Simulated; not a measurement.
# ZrB$_{12}$: single-point calculation

ZrB$_{12}$, multiplicity 3, computed with UKS PBE0-D4/def2-TZVP.

The geometry comes from this level: PBE-D4/def2-SVP.

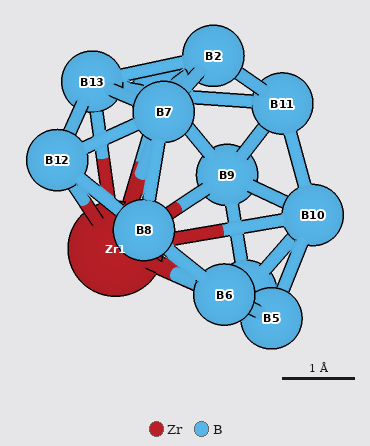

The structure as given in the input (ball-and-stick view, seen at a tilt; atoms are numbered from 1 in the order of the input). Sticks mark near contacts.

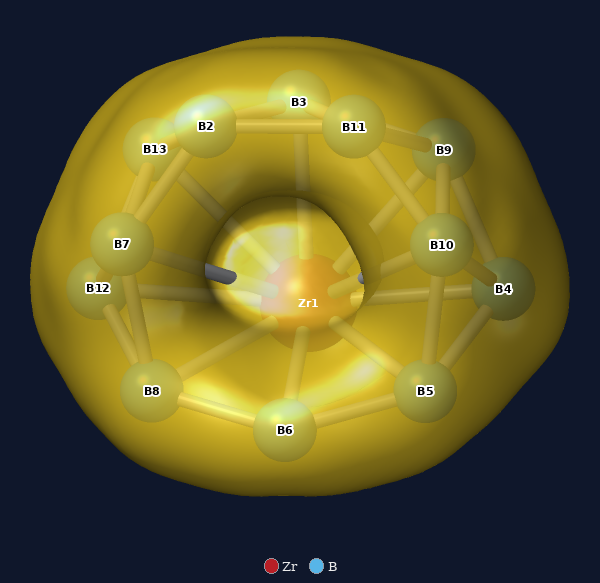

Isosurface of the total electron density at 0.3 e/Å³ (yellow), seen face on. At this value the surface is in one piece. On the grid the lowest density along these lines, outside the cores, is 1.1 e/Å³ (B–B, 1.60 Å), 0.51 e/Å³ (Zr–B, 2.33 Å), 0.96 e/Å³ (B–B, 1.64 Å) and 0.91 e/Å³ (B–B, 1.69 Å).

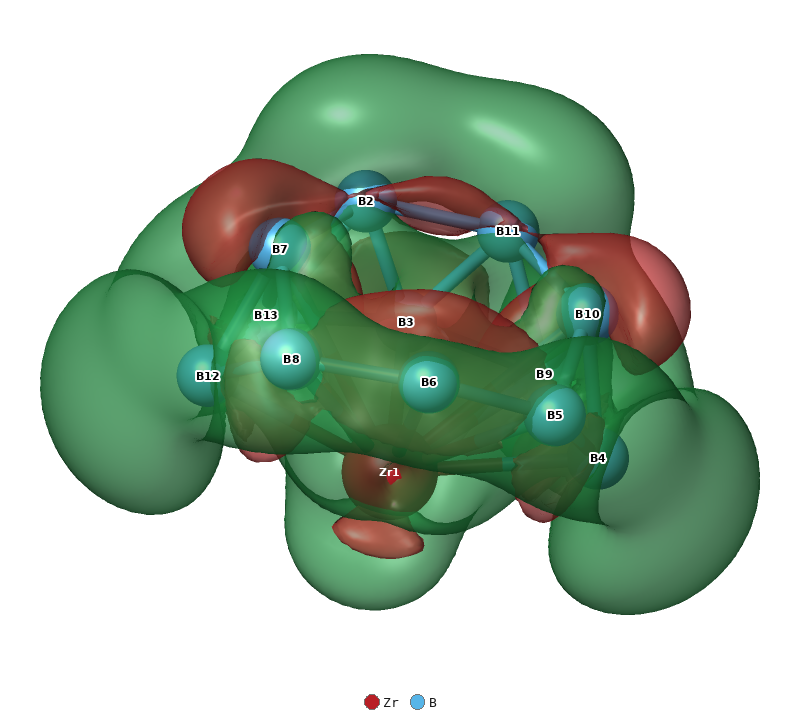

Isosurfaces of the spin density (α minus β) at +0.006 (green) and −0.006 e/Å³ (red), seen at an oblique angle. The unpaired spin (2 electrons) lies mostly on B4 (about 0.3), B12 (about 0.3), Zr1 (about 0.2), B9 (about 0.2) and B13 (about 0.2), in electrons by Hirshfeld's partition.

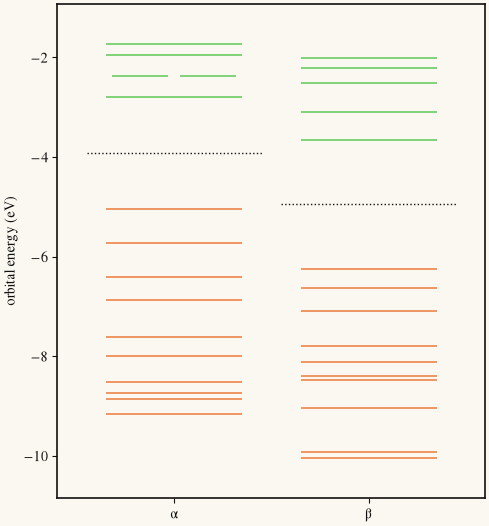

Orbital energies near the frontier for α and β spins; the dotted line parts filled from empty levels, and levels within 0.02 eV of each other stand side by side. α: highest filled −5.04 eV, lowest empty −2.79 eV, 2.25 eV apart; β: highest filled −6.24 eV, lowest empty −3.66 eV, 2.58 eV apart.

The input and output of the run follow.

## Input
```yaml
crystal:
  periodic: [false, false, false]
  atoms:
    - {symbol: Zr, position_ang: [0.806439, -0.710781, -1.000205]}
    - {symbol: B, position_ang: [-1.750169, 0.445411, 0.347636]}
    - {symbol: B, position_ang: [-0.957251, 0.833918, -1.136481]}
    - {symbol: B, position_ang: [1.992589, 1.236894, -0.495321]}
    - {symbol: B, position_ang: [2.006237, 0.260156, 0.831510]}
    - {symbol: B, position_ang: [1.221178, -1.064512, 1.267109]}
    - {symbol: B, position_ang: [-1.429203, -1.099925, 0.701324]}
    - {symbol: B, position_ang: [0.009258, -2.018816, 0.841215]}
    - {symbol: B, position_ang: [0.471384, 1.712302, -0.959251]}
    - {symbol: B, position_ang: [0.905463, 1.564549, 0.690132]}
    - {symbol: B, position_ang: [-0.670114, 1.677894, 0.342527]}
    - {symbol: B, position_ang: [-0.966261, -2.140162, -0.481065]}
    - {symbol: B, position_ang: [-1.639520, -0.696916, -0.949131]}
basis:
  gaussian: {orbitals: def2-TZVP, initial_orbitals: start.molden}
magnetization: {spin_polarized: true, initial_magnetization: 2}
hamiltonian: {xc: pbe0, dispersion: d4}
scf: {omitted_lower_state_checks: [starts]}
output: {orbitals: {seedname: orbitals}}
```

Command:
```bash
dft run in.yaml --threads 4 --pin off --events-out ev --progress --plain --max-ram 6963MiB
```

## Output
```
Functional definition: PBE0
  name "PBE0"
  cite "Adamo & Barone, J. Chem. Phys. 110, 6158 (1999) doi:10.1063/1.478522"
  cite "Perdew, Burke & Ernzerhof, Phys. Rev. Lett. 77, 3865 (1996) doi:10.1103/PhysRevLett.77.3865"
  parent pbe
  parameter a = 0.25
  parameter kappa = 0.804
  parameter beta = 0.06672455060314922
  exchange = (1 - a)*pbe_x(kappa = kappa, mu = beta*pi^2/3) + a*exact_x
  correlation = pbe_c(beta = beta)
these checks for a lower state are left out or cut short: starts
2427 factors; their error is unknown
mean field evaluation 1: about -9375.9132 eV, gradient 7.7e1 eV
mean field evaluation 2: about -9379.9538 eV, gradient 3.1e0 eV
mean field evaluation 4: about -9380.0413 eV, gradient 2.0e-1 eV
mean field evaluation 8: about -9380.0417 eV, gradient 7.2e-5 eV
mean field -9380.04170638 eV, -344.7101746888 hartree, gradient 2.7e-5 eV, S^2 2.041501; 0 other end points of the search recorded, 0 dependent functions left out
reference -9380.04174383 eV, -344.7101760650 hartree; 37, 35 occupied and 375, 377 virtual orbitals, 2427 factors
Total energy: -9380.67284762 eV, -344.7333687015 hartree
Checks for a lower state left out: starts
```

## Summary

```tsv
quantity	value
outcome	converged
total energy	−9380.6728 eV
mean-field energy	−9380.0417 eV
dispersion energy	−0.6311 eV
⟨S²⟩	2.042
SCF solution under orbital rotations	stable
HOMO (either spin)	−5.04 eV
LUMO (either spin)	−3.66 eV
hardware	4 threads of Arm Neoverse V1, 23 GiB of memory available, shared host
wall time	59 s (CPU time 3.9 min)
peak memory	2.3 GiB
```
